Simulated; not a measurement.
# The (110) face of fcc Ir (12-atom slab): surface electronic structure, part 3 of 3

How far below the vacuum do the levels of the (110) face of fcc Ir (12-atom slab) lie, and where along the normal do they sit? Spin–orbit coupling is left out of the bands unless a step names it.

DFT, PBEsol, plane-wave PAW, default files, scalar-relativistic.

So far, work function, upper face (eV): step 2 (relaxing the atoms) 5.07.

## (3) Bands by layer (continued)

Shapes are the site's partial DOS without matrix elements, which overweights lines from ligand s bands. Table of intensity, Ir L-beta5 by emission energy less the core level's binding energy, zero at the Fermi level; read off at these points:

```
emission energy less the core level's binding energy (eV)  intensity, Ir L-beta5 (% of the unpolarised maximum)
                                                    -12.0                                                  16.1
                                                    -11.0                                                  21.1
                                                    -10.0                                                  28.6
                                                     -9.0                                                  39.4
                                                     -8.0                                                  53.9
                                                     -7.0                                                  69.9
                                                     -6.0                                                  84.2
                                                     -5.0                                                  94.6
                                                     -4.0                                                  99.7
                                                     -3.7                                                 100.0
                                                     -3.0                                                  98.3
                                                     -2.0                                                  90.9
                                                     -1.0                                                  78.2
                                                      0.0                                                  61.8
                                                      1.0                                                  45.4
```

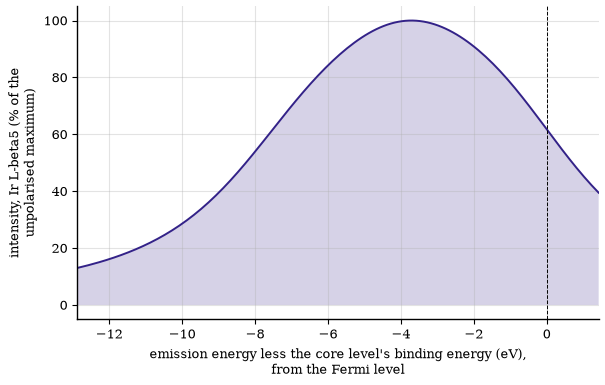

Intensity, Ir L-beta5 against emission energy less the core level's binding energy.

Window up to 0.3 eV. Shell moments, by row:

```
element  shell  occupied states an atom  centre of occupied part (eV)  rms width of occupied part (eV)  centre up to the window's top (eV)  rms width up to the window's top (eV)
     Ir     6s                   0.9515                        -6.239                            2.646                              -6.098                                  2.782
     Ir    6p*                   0.2354                        -3.398                            2.075                              -3.227                                  2.166
     Ir     5d                    7.812                        -3.776                            2.143                              -3.559                                  2.271
```

Recipe: projected DOS times atomic cross section and asymmetry factor (linear light, 0° from the polarisation), occupied states only, Fermi edge at 20 K, a Lorentzian width of 0.1 eV growing by 0 eV per eV of binding energy, and a resolution of 0.6 eV. Each atom is damped by exp[−depth/(λ cos θ)], θ = 0° from the normal, λ from the universal curve. Curves are cut 10 eV under the photon energy, above any shell that the free atom's threshold puts out of reach, or at the lower edge of the window: 11.2 eV at 21.2 eV, 12.9 eV at 40.8 eV, 12.9 eV at 1486.7 eV and 12.9 eV at 5950 eV. A star in tables and legends marks shells that hold the states left over by the projection (2.2 % of the filled ones), a stand-in for orbitals that the files don't project on. Matrix elements of the solid and inelastic losses aren't modelled, nor non-dipole terms, which matter above 3 keV.

Share of each shell in the spectrum's area (%), by photon energy:

```
shell  21.2 eV  40.8 eV  1486.7 eV  5950 eV
Ir 6s      0.3      0.0        2.0      5.1
Ir 5d     99.2     99.9       97.8     94.5
```

Cross sections used, in Mb an electron:

```
shell  21.2 eV  40.8 eV  1486.7 eV  5950 eV
Ir 6s    0.068    0.014     2.9e-4   2.7e-5
Ir 5d      4.0      3.0     0.0021   7.8e-5
```

Regions along c: top from 19.4 to 25.3 Å, middle from 12.1 to 15.8 Å.

States with weight above 0.08 nearest the zero at X of the zone, within the window kept, -8.0 to 0.6 eV (levels that the program groups as degenerate share a row):

```
E (eV)  weight, total  weight, top  weight, middle
 -2.02           2.00         0.35            0.54
 -1.65           2.00         0.51            0.18
 -1.55           2.00         0.20            0.53
 -0.96           2.00         0.38            0.47
 -0.45           2.00         0.46            0.47
 -0.07           2.00         0.11            0.77
  0.07           2.00         0.49            0.26
  0.23           2.00         0.20            0.49
  0.41           2.00         0.62            0.17
  0.51           2.00         0.37            0.28
```

States with weight above 0.08 nearest the zero at Y of the zone, within the window kept, -8.0 to 0.6 eV (levels that the program groups as degenerate share a row):

```
E (eV)  weight, total  weight, top  weight, middle
 -2.15           2.00         0.24            0.52
 -1.55           2.00         0.38            0.49
 -1.16           2.00         0.14            0.74
 -0.90           2.00         0.41            0.36
 -0.60           2.00         0.31            0.39
 -0.50           2.00         0.41            0.46
 -0.17           2.00         0.41            0.41
  0.03           2.00         0.46            0.34
  0.49           2.00         0.27            0.53
  0.59           2.00         0.53            0.49
```

States with weight above 0.08 nearest the zero at S of the zone, within the window kept, -8.0 to 0.6 eV (levels that the program groups as degenerate share a row):

```
E (eV)  weight, total  weight, top  weight, middle
 -3.59           2.00         0.42            0.47
 -3.49           2.00         0.25            0.25
 -2.83           2.00         0.44            0.40
 -2.76           2.00         0.40            0.50
 -2.05           2.00         0.34            0.68
 -1.82           2.00         0.30            0.57
 -1.67           2.00         0.32            0.47
 -1.43           2.00         0.50            0.08
 -0.14           2.00         0.55            0.26
  0.45           2.00         0.57            0.23
```

The largest force component on a free atom is 0.046 eV/Å, a little over the usual target of 0.03 eV/Å. At the Fermi level the DOS is 13.59 states/eV a cell, and on the broadened curves Ir 5d holds 92 % of the total there.

## (4) Outcome

- work function: 5.07 eV
- Ir 5d centre of the filled part above −10 eV, from the plotted curve, middle: -3.92 eV
- Ir 5d centre of the filled part above −10 eV, from the plotted curve, layer 1: -2.96 eV
- Ir 5d centre of the filled part above −10 eV, from the plotted curve, layer 3: -3.88 eV

**Reading.** The Fermi level of the (110) face of fcc Ir (12-atom slab) lies 5.07 eV below the vacuum. Only the strongest levels a point were stored, too few to count surface states. At 21.2 eV the valence spectrum has its highest listed peaks within 10.8 eV at 1.6 eV (Ir 5d), 3.6 eV (Ir 5d), 4.8 eV (Ir 5d) and 6.5 eV (Ir 5d). At 1486.7 eV the valence spectrum has its highest listed peaks within 12.5 eV at 1.6 eV (Ir 5d), 3.6 eV (Ir 5d) and 6.5 eV (Ir 5d). The shell named is the one with most of the intensity, cross sections included, not always the one with most states there. Spin–orbit coupling is left out, which matters for the heavy atoms here.

Wall times of the underlying runs (PBEsol, Ir, 12 atoms, cutoff 420 eV), all on 4 threads of Arm Neoverse V1, shared host:

| run | k-mesh | wall time |
| --- | --- | --- |
| relaxation of atoms | 8×12×1 | 93 s |
| SCF, states at listed k-points, fields at the nuclei and DOS | 10×14×1 | 63 s |

[Logs are printed without paths, hosts, clocks, repeated set-up lines and the standing remarks that a program may print on its own settings, such as how far it seeks lower states.]

[Hosts, paths, dates, database ids (printed as entryN), source tags and the programs' standing remarks are cut or masked in the printed files.]

[Maps of the electrostatic potential energy from the program leave out the sawtooth potential of an applied field or a dipole correction, so their vacuum need not be flat; work functions include it.]
